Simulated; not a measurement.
**Molecular dynamics of CH6BPSiZn (part 1 of 2)**

The run: molecular dynamics of CH6BPSiZn, SMILES PB1C[SiH]1[ZnH]. Method and program: RKS revPBE/6-31G*.

The geometry comes from this level: PBE0-D4/def2-TZVP. Figures and captions count atoms from 1; the log counts them from 0 in places.

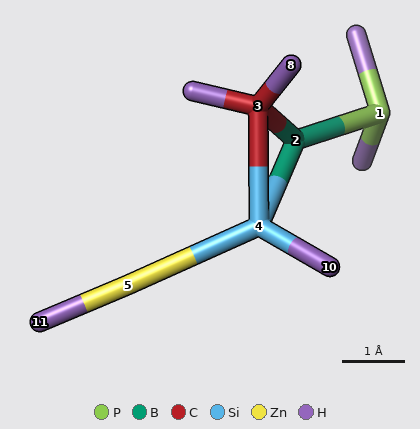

Fig. 1: The input geometry (stick view, seen at a tilt; atoms are numbered from 1 in the order of the input). Sticks mark near contacts.

**Input**
```yaml
crystal:
  periodic: [false, false, false]
  atoms:
    - {symbol: P, position_ang: [-1.201592, 1.876959, 1.428272]}
    - {symbol: B, position_ang: [-0.398242, 0.467811, 0.540508]}
    - {symbol: C, position_ang: [0.458855, -0.748287, 0.892613]}
    - {symbol: Si, position_ang: [0.959497, 0.053670, -0.807601]}
    - {symbol: Zn, position_ang: [0.727413, -1.394253, -2.636618]}
    - {symbol: H, position_ang: [-2.134017, 1.244378, 2.285312]}
    - {symbol: H, position_ang: [-2.103865, 2.370896, 0.462144]}
    - {symbol: H, position_ang: [1.022812, -0.812866, 1.820628]}
    - {symbol: H, position_ang: [0.054711, -1.721096, 0.608268]}
    - {symbol: H, position_ang: [2.085863, 1.029142, -0.763265]}
    - {symbol: H, position_ang: [0.528565, -2.366365, -3.830252]}
basis:
  gaussian: {orbitals: "6-31G*"}
hamiltonian: {xc: {name: revPBE}}
md: {timestep: 0.5 fs, n_steps: 30, ensemble: nvt_nose_hoover, temperature: 500, initial_velocities: maxwell_boltzmann, seed: 242}
```

Run on 4 threads of Arm Neoverse V1, 23 GiB of memory available, shared host.

Run as:
```bash
dft run in.yaml --threads 4 --pin off --events-out ev --progress --plain --max-ram 10444MiB
```

**What the program printed**
```
Functional definition: revPBE
  name "revPBE"
  cite "Zhang & Yang, Phys. Rev. Lett. 80, 890 (1998) doi:10.1103/PhysRevLett.80.890"
  cite "Perdew, Burke & Ernzerhof, Phys. Rev. Lett. 77, 3865 (1996) doi:10.1103/PhysRevLett.77.3865"
  parameter kappa = 1.245
  parameter beta = 0.06672455060314922
  exchange = pbe_x(kappa = kappa, mu = beta*pi^2/3)
  correlation = pbe_c(beta = beta)
1370 factors; their error is unknown
mean field evaluation 1: about -67366.8737 eV, gradient 7.2e1 eV
mean field evaluation 2: about -67259.0335 eV, gradient 1.7e2 eV
mean field evaluation 4: about -67377.7922 eV, gradient 1.0e1 eV
mean field evaluation 8: about -67378.1884 eV, gradient 2.5e-1 eV
mean field evaluation 16: about -67378.1094 eV, gradient 2.1e-3 eV
mean field -67378.10935311 eV, -2476.0998482039 hartree, gradient 4.5e-5 eV, S^2 0.000000; 0 other end points of the search recorded, 0 dependent functions left out
the calculation of the forces begins
reference -67378.10941642 eV, -2476.0998505307 hartree; 38, 38 occupied and 78, 78 virtual orbitals, 1370 factors
md step     0: t =     0.00 fs  T =   500.0 K  F+E_penalty+E_count = -67378.10935311 eV  E_kin = 0.581670 eV  conserved = -67377.52768311 eV  (29 SCF iters)
these checks for a lower state are left out or cut short: starts, cluster_reference, orbital_swaps, neighbouring_geometries, increment
1370 factors; their error is unknown
mean field -67378.10044091 eV, -2476.0995206865 hartree, gradient 1.2e-5 eV, S^2 0.000000; 0 other end points of the search recorded, 0 dependent functions left out
the calculation of the forces begins
reference -67378.10050426 eV, -2476.0995230147 hartree; 38, 38 occupied and 78, 78 virtual orbitals, 1370 factors
md step     1: t =     0.50 fs  T =   492.5 K  F+E_penalty+E_count = -67378.10044091 eV  E_kin = 0.572945 eV  conserved = -67377.52749626 eV  (30 SCF iters)
[... from here on the SCF iterations and repeated set-up lines of each step are left out, up to the last step ...]
md step     2: t =     1.00 fs  T =   468.7 K  F+E_penalty+E_count = -67378.07213846 eV  E_kin = 0.545226 eV  conserved = -67377.52691322 eV  (30 SCF iters)
md step     3: t =     1.50 fs  T =   436.2 K  F+E_penalty+E_count = -67378.03361282 eV  E_kin = 0.507445 eV  conserved = -67377.52617103 eV  (30 SCF iters)
md step     4: t =     2.00 fs  T =   404.6 K  F+E_penalty+E_count = -67377.99627548 eV  E_kin = 0.470648 eV  conserved = -67377.52563553 eV  (30 SCF iters)
md step     5: t =     2.50 fs  T =   380.6 K  F+E_penalty+E_count = -67377.96833411 eV  E_kin = 0.442790 eV  conserved = -67377.52556123 eV  (31 SCF iters)
md step     6: t =     3.00 fs  T =   365.5 K  F+E_penalty+E_count = -67377.95104503 eV  E_kin = 0.425177 eV  conserved = -67377.52589907 eV  (32 SCF iters)
md step     7: t =     3.50 fs  T =   355.1 K  F+E_penalty+E_count = -67377.93937485 eV  E_kin = 0.413067 eV  conserved = -67377.52635764 eV  (32 SCF iters)
md step     8: t =     4.00 fs  T =   343.6 K  F+E_penalty+E_count = -67377.92623898 eV  E_kin = 0.399669 eV  conserved = -67377.52664431 eV  (32 SCF iters)
md step     9: t =     4.50 fs  T =   327.0 K  F+E_penalty+E_count = -67377.90690228 eV  E_kin = 0.380363 eV  conserved = -67377.52664259 eV  (31 SCF iters)
md step    10: t =     5.00 fs  T =   304.8 K  F+E_penalty+E_count = -67377.88091021 eV  E_kin = 0.354637 eV  conserved = -67377.52641099 eV  (32 SCF iters)
md step    11: t =     5.50 fs  T =   279.8 K  F+E_penalty+E_count = -67377.85139748 eV  E_kin = 0.325488 eV  conserved = -67377.52608528 eV  (32 SCF iters)
md step    12: t =     6.00 fs  T =   255.8 K  F+E_penalty+E_count = -67377.82312163 eV  E_kin = 0.297549 eV  conserved = -67377.52579035 eV  (32 SCF iters)
md step    13: t =     6.50 fs  T =   236.6 K  F+E_penalty+E_count = -67377.80053873 eV  E_kin = 0.275198 eV  conserved = -67377.52560405 eV  (31 SCF iters)
md step    14: t =     7.00 fs  T =   224.6 K  F+E_penalty+E_count = -67377.78654534 eV  E_kin = 0.261303 eV  conserved = -67377.52555542 eV  (32 SCF iters)
md step    15: t =     7.50 fs  T =   220.6 K  F+E_penalty+E_count = -67377.78195840 eV  E_kin = 0.256688 eV  conserved = -67377.52563885 eV  (33 SCF iters)
md step    16: t =     8.00 fs  T =   223.6 K  F+E_penalty+E_count = -67377.78555496 eV  E_kin = 0.260158 eV  conserved = -67377.52582779 eV  (32 SCF iters)
md step    17: t =     8.50 fs  T =   231.1 K  F+E_penalty+E_count = -67377.79446737 eV  E_kin = 0.268884 eV  conserved = -67377.52608465 eV  (32 SCF iters)
md step    18: t =     9.00 fs  T =   239.8 K  F+E_penalty+E_count = -67377.80477893 eV  E_kin = 0.278994 eV  conserved = -67377.52636703 eV  (30 SCF iters)
md step    19: t =     9.50 fs  T =   246.1 K  F+E_penalty+E_count = -67377.81222746 eV  E_kin = 0.286274 eV  conserved = -67377.52662652 eV  (32 SCF iters)
md step    20: t =    10.00 fs  T =   246.7 K  F+E_penalty+E_count = -67377.81300890 eV  E_kin = 0.286975 eV  conserved = -67377.52680674 eV  (32 SCF iters)
md step    21: t =    10.50 fs  T =   239.6 K  F+E_penalty+E_count = -67377.80472346 eV  E_kin = 0.278767 eV  conserved = -67377.52683509 eV  (32 SCF iters)
md step    22: t =    11.00 fs  T =   225.1 K  F+E_penalty+E_count = -67377.78751011 eV  E_kin = 0.261860 eV  conserved = -67377.52663597 eV  (31 SCF iters)
md step    23: t =    11.50 fs  T =   206.3 K  F+E_penalty+E_count = -67377.76513232 eV  E_kin = 0.240045 eV  conserved = -67377.52618045 eV  (32 SCF iters)
md step    24: t =    12.00 fs  T =   189.9 K  F+E_penalty+E_count = -67377.74523230 eV  E_kin = 0.220865 eV  conserved = -67377.52556585 eV  (31 SCF iters)
md step    25: t =    12.50 fs  T =   183.8 K  F+E_penalty+E_count = -67377.73760772 eV  E_kin = 0.213856 eV  conserved = -67377.52505565 eV  (33 SCF iters)
md step    26: t =    13.00 fs  T =   194.8 K  F+E_penalty+E_count = -67377.75012618 eV  E_kin = 0.226582 eV  conserved = -67377.52496291 eV  (32 SCF iters)
md step    27: t =    13.50 fs  T =   223.7 K  F+E_penalty+E_count = -67377.78408242 eV  E_kin = 0.260219 eV  conserved = -67377.52541608 eV  (32 SCF iters)
md step    28: t =    14.00 fs  T =   264.6 K  F+E_penalty+E_count = -67377.83237372 eV  E_kin = 0.307867 eV  conserved = -67377.52622412 eV  (33 SCF iters)
md step    29: t =    14.50 fs  T =   307.1 K  F+E_penalty+E_count = -67377.88234171 eV  E_kin = 0.357251 eV  conserved = -67377.52700814 eV  (33 SCF iters)
these checks for a lower state are left out or cut short: starts, cluster_reference, orbital_swaps, neighbouring_geometries, increment
1370 factors; their error is unknown
mean field -67377.92142120 eV, -2476.0929418336 hartree, gradient 1.3e-5 eV, S^2 0.000000; 0 other end points of the search recorded, 0 dependent functions left out
the calculation of the forces begins
reference -67377.92148491 eV, -2476.0929441749 hartree; 38, 38 occupied and 78, 78 virtual orbitals, 1370 factors
1370 factors; their error is unknown
mean field evaluation 256: about -67364.0829 eV, gradient 5.5e1 eV
mean field -67377.92142120 eV, -2476.0929418336 hartree, gradient 1.4e-5 eV, S^2 0.000000; 1 other end points of the search recorded, 0 dependent functions left out
the calculation of the forces begins
reference -67377.92148491 eV, -2476.0929441749 hartree; 38, 38 occupied and 78, 78 virtual orbitals, 1370 factors
md step    30: t =    15.00 fs  T =   340.5 K  F+E_penalty+E_count = -67377.92142120 eV  E_kin = 0.396110 eV  conserved = -67377.52746273 eV  (30 SCF iters)
```

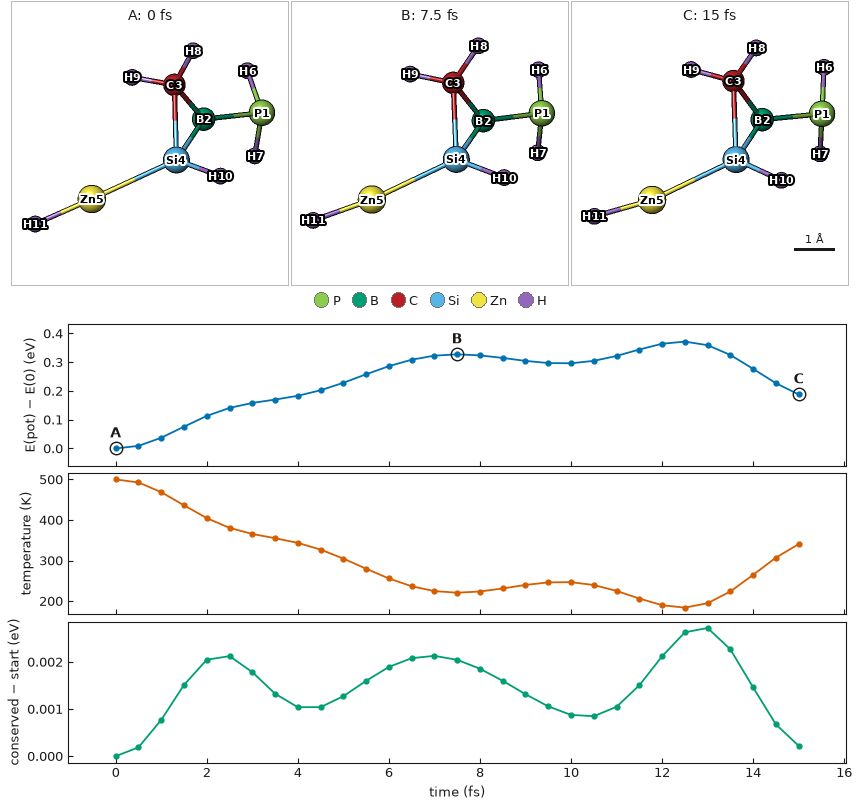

Fig. 2: Frames of the molecular dynamics (ball-and-stick, seen at a tilt) above the curves, on which the letters mark them. The trajectory kept here has 31 frames over 15 fs. The temperature starts at 500 K, ranges from 184 to 500 K and averages 236 K over the second half. The potential energy ends 0.188 eV above its first value. The conserved quantity stays within 0.0027 eV. After an unweighted best fit of the last frame on the first, the root-mean-square displacement is 0.17 Å, and H6 has moved furthest (0.33 Å).

```
Total energy: -67377.92148491 eV, -2476.0929441749 hartree
Atom 0 at    -1.181212     1.883182     1.405343 Å, force     0.290239     0.493521    -0.275755 eV/Å
Atom 1 at    -0.416247     0.440350     0.516095 Å, force    -0.797246    -0.880724     1.079419 eV/Å
Atom 2 at     0.471827    -0.812453     0.968644 Å, force    -0.661219     0.922060    -0.830953 eV/Å
Atom 3 at     0.907970     0.049804    -0.797929 Å, force     0.264910    -0.822598    -0.735272 eV/Å
Atom 4 at     0.738585    -1.383773    -2.650895 Å, force     0.074104     0.380046     0.750644 eV/Å
Atom 5 at    -1.959301     1.547689     2.538449 Å, force    -0.221391    -0.352456     0.106086 eV/Å
Atom 6 at    -2.191037     2.473049     0.576598 Å, force     0.218469    -0.168231     0.047524 eV/Å
Atom 7 at     0.967362    -0.753926     1.928131 Å, force     0.565507     0.130192     0.460979 eV/Å
Atom 8 at     0.202648    -1.861594     0.765349 Å, force    -0.205998     0.183742    -0.211443 eV/Å
Atom 9 at     1.908433     1.136647    -0.834819 Å, force     0.508323     0.330445    -0.044987 eV/Å
Atom 10 at     0.649271    -2.501970    -3.673910 Å, force    -0.035698    -0.215996    -0.346241 eV/Å
Dipole moment:    -0.113904    -0.152688    -0.076972 e Å
```

**Trajectory as extended XYZ (Å, eV, eV/Å), 31 frames, from step=0 to step=30**
```
11
Properties=species:S:1:pos:R:3:forces:R:3 step=0 time_fs=0.0 energy=-67378.10935 temperature=500.0
P    -1.2016    1.8770    1.4283    0.2454   0.2981   0.1893
B    -0.3982    0.4678    0.5405   -0.2508   0.1062  -0.0802
C     0.4589   -0.7483    0.8926   -0.0015  -0.1791   0.2068
Si    0.9595    0.0537   -0.8076    0.0670  -0.3683  -0.9113
Zn    0.7274   -1.3943   -2.6366    0.0985   0.2972   0.2815
H    -2.1340    1.2444    2.2853   -0.2595  -0.1053   0.2199
H    -2.1039    2.3709    0.4621   -0.2424   0.1538  -0.1934
H     1.0228   -0.8129    1.8206    0.2440  -0.0480   0.3509
H     0.0547   -1.7211    0.6083   -0.1344  -0.3602  -0.0341
H     2.0859    1.0291   -0.7633    0.2447   0.1945  -0.0618
H     0.5286   -2.3664   -3.8303   -0.0110   0.0111   0.0324
11
Properties=species:S:1:pos:R:3:forces:R:3 step=1 time_fs=0.5 energy=-67378.10044 temperature=492.5
P    -1.2001    1.8765    1.4274   -0.0300   0.3977   0.0346
B    -0.3957    0.4686    0.5375   -0.3452   0.0225  -0.0072
C     0.4609   -0.7518    0.8959   -0.4082  -0.0340  -0.4172
Si    0.9564    0.0535   -0.8060    0.2827  -0.2427  -0.9153
Zn    0.7277   -1.3940   -2.6372    0.0907   0.2527   0.2399
H    -2.1397    1.2628    2.2973   -0.1650  -0.1065   0.1694
H    -2.1236    2.3781    0.4639   -0.0067   0.0447  -0.0098
H     1.0043   -0.8042    1.8148    0.6258  -0.0980   0.9317
H     0.0628   -1.7264    0.6097   -0.1449  -0.3512  -0.0273
H     2.0859    1.0431   -0.7599    0.1028   0.0571  -0.0818
H     0.5321   -2.3766   -3.8302   -0.0022   0.0577   0.0828
11
Properties=species:S:1:pos:R:3:forces:R:3 step=2 time_fs=1.0 energy=-67378.07214 temperature=468.7
P    -1.1987    1.8761    1.4266   -0.3090   0.4891  -0.0904
B    -0.3933    0.4695    0.5345   -0.4403  -0.0605   0.0678
C     0.4629   -0.7554    0.8992   -0.7873   0.0712  -1.0207
Si    0.9534    0.0534   -0.8045    0.4936  -0.1204  -0.9188
Zn    0.7281   -1.3937   -2.6378    0.0837   0.2095   0.2007
H    -2.1458    1.2809    2.3098   -0.0593  -0.1031   0.1058
H    -2.1433    2.3854    0.4656    0.2206  -0.0600   0.1571
H     0.9873   -0.7958    1.8112    0.9691  -0.1346   1.4801
H     0.0704   -1.7326    0.6111   -0.1431  -0.3159  -0.0104
H     2.0862    1.0572   -0.7567   -0.0338  -0.0780  -0.1014
H     0.5357   -2.3866   -3.8299    0.0059   0.1026   0.1302
11
Properties=species:S:1:pos:R:3:forces:R:3 step=3 time_fs=1.5 energy=-67378.03361 temperature=436.2
P    -1.1973    1.8757    1.4258   -0.5780   0.5704  -0.1823
B    -0.3910    0.4703    0.5316   -0.5356  -0.1413   0.1446
C     0.4648   -0.7589    0.9022   -1.0849   0.1363  -1.5074
Si    0.9504    0.0532   -0.8031    0.6941  -0.0058  -0.9236
Zn    0.7284   -1.3934   -2.6384    0.0773   0.1685   0.1651
H    -2.1521    1.2988    2.3225    0.0525  -0.0979   0.0334
H    -2.1624    2.3926    0.4678    0.4301  -0.1552   0.2996
H     0.9726   -0.7878    1.8111    1.2220  -0.1558   1.9019
H     0.0778   -1.7396    0.6124   -0.1310  -0.2584   0.0157
H     2.0864    1.0712   -0.7538   -0.1595  -0.2054  -0.1202
H     0.5393   -2.3964   -3.8292    0.0130   0.1447   0.1731
11
Properties=species:S:1:pos:R:3:forces:R:3 step=4 time_fs=2.0 energy=-67377.99627 temperature=404.6
P    -1.1959    1.8753    1.4249   -0.8261   0.6407  -0.2412
B    -0.3888    0.4711    0.5286   -0.6303  -0.2185   0.2230
C     0.4664   -0.7624    0.9049   -1.2550   0.1686  -1.7846
Si    0.9474    0.0531   -0.8018    0.8799   0.0974  -0.9312
Zn    0.7288   -1.3931   -2.6390    0.0718   0.1309   0.1342
H    -2.1582    1.3165    2.3352    0.1655  -0.0937  -0.0433
H    -2.1806    2.3994    0.4706    0.6155  -0.2380   0.4136
H     0.9608   -0.7801    1.8156    1.3414  -0.1639   2.1075
H     0.0848   -1.7471    0.6138   -0.1115  -0.1850   0.0491
H     2.0862    1.0846   -0.7511   -0.2703  -0.3214  -0.1380
H     0.5429   -2.4059   -3.8282    0.0191   0.1829   0.2108
11
Properties=species:S:1:pos:R:3:forces:R:3 step=5 time_fs=2.5 energy=-67377.96833 temperature=380.6
P    -1.1946    1.8751    1.4241   -1.0454   0.7003  -0.2704
B    -0.3867    0.4718    0.5257   -0.7233  -0.2915   0.3029
C     0.4677   -0.7659    0.9073   -1.2773   0.1808  -1.7976
Si    0.9445    0.0529   -0.8005    1.0484   0.1868  -0.9424
Zn    0.7291   -1.3928   -2.6395    0.0671   0.0974   0.1087
H    -2.1640    1.3339    2.3479    0.2750  -0.0927  -0.1196
H    -2.1973    2.4057    0.4744    0.7732  -0.3063   0.4978
H     0.9523   -0.7728    1.8251    1.3101  -0.1658   2.0453
H     0.0916   -1.7551    0.6153   -0.0878  -0.1024   0.0871
H     2.0854    1.0973   -0.7488   -0.3638  -0.4233  -0.1542
H     0.5466   -2.4149   -3.8267    0.0240   0.2166   0.2424
11
Properties=species:S:1:pos:R:3:forces:R:3 step=6 time_fs=3.0 energy=-67377.95104 temperature=365.5
P    -1.1934    1.8748    1.4232   -1.2304   0.7495  -0.2740
B    -0.3848    0.4725    0.5229   -0.8134  -0.3603   0.3842
C     0.4689   -0.7693    0.9093   -1.1657   0.1879  -1.5529
Si    0.9418    0.0528   -0.7994    1.1974   0.2608  -0.9576
Zn    0.7295   -1.3925   -2.6401    0.0632   0.0687   0.0893
H    -2.1690    1.3511    2.3603    0.3769  -0.0963  -0.1916
H    -2.2121    2.4112    0.4794    0.9012  -0.3595   0.5524
H     0.9468   -0.7658    1.8395    1.1443  -0.1694   1.7245
H     0.0982   -1.7634    0.6170   -0.0628  -0.0173   0.1271
H     2.0837    1.1089   -0.7469   -0.4387  -0.5092  -0.1688
H     0.5503   -2.4234   -3.8246    0.0278   0.2450   0.2673
11
Properties=species:S:1:pos:R:3:forces:R:3 step=7 time_fs=3.5 energy=-67377.93938 temperature=355.1
P    -1.1922    1.8746    1.4223   -1.3773   0.7885  -0.2566
B    -0.3831    0.4731    0.5202   -0.8991  -0.4253   0.4672
C     0.4697   -0.7727    0.9110   -0.9608   0.2026  -1.1142
Si    0.9391    0.0527   -0.7983    1.3260   0.3181  -0.9762
Zn    0.7298   -1.3922   -2.6406    0.0602   0.0453   0.0766
H    -2.1732    1.3681    2.3722    0.4680  -0.1054  -0.2558
H    -2.2248    2.4158    0.4857    0.9988  -0.3970   0.5786
H     0.9442   -0.7593    1.8580    0.8871  -0.1808   1.2106
H     0.1046   -1.7716    0.6190   -0.0392   0.0645   0.1662
H     2.0810    1.1193   -0.7453   -0.4943  -0.5782  -0.1815
H     0.5541   -2.4313   -3.8218    0.0305   0.2677   0.2853
11
Properties=species:S:1:pos:R:3:forces:R:3 step=8 time_fs=4.0 energy=-67377.92624 temperature=343.6
P    -1.1912    1.8745    1.4213   -1.4833   0.8174  -0.2224
B    -0.3815    0.4736    0.5175   -0.9789  -0.4871   0.5516
C     0.4704   -0.7761    0.9125   -0.7132   0.2322  -0.5735
Si    0.9365    0.0526   -0.7973    1.4331   0.3578  -0.9974
Zn    0.7302   -1.3918   -2.6412    0.0579   0.0276   0.0707
H    -2.1763    1.3848    2.3835    0.5458  -0.1204  -0.3095
H    -2.2350    2.4195    0.4935    1.0656  -0.4188   0.5777
H     0.9436   -0.7533    1.8795    0.5906  -0.2016   0.5972
H     0.1109   -1.7798    0.6214   -0.0191   0.1381   0.2020
H     2.0771    1.1284   -0.7442   -0.5306  -0.6295  -0.1923
H     0.5579   -2.4386   -3.8184    0.0320   0.2843   0.2959
11
Properties=species:S:1:pos:R:3:forces:R:3 step=9 time_fs=4.5 energy=-67377.90690 temperature=327.0
P    -1.1903    1.8745    1.4204   -1.5465   0.8357  -0.1748
B    -0.3802    0.4740    0.5150   -1.0519  -0.5462   0.6368
C     0.4710   -0.7794    0.9138   -0.4663   0.2793  -0.0191
Si    0.9341    0.0526   -0.7963    1.5182   0.3794  -1.0198
Zn    0.7305   -1.3915   -2.6418    0.0565   0.0158   0.0720
H    -2.1780    1.4013    2.3941    0.6085  -0.1412  -0.3505
H    -2.2428    2.4222    0.5026    1.1013  -0.4248   0.5510
H     0.9445   -0.7477    1.9024    0.2995  -0.2296  -0.0261
H     0.1172   -1.7876    0.6243   -0.0039   0.2000   0.2324
H     2.0719    1.1359   -0.7436   -0.5478  -0.6629  -0.2010
H     0.5619   -2.4452   -3.8143    0.0324   0.2945   0.2990
```

Timing: the run behind this (11 atoms in its input) needed 52 s on 4 threads of Arm Neoverse V1. The machine was shared, and the program was a development build.
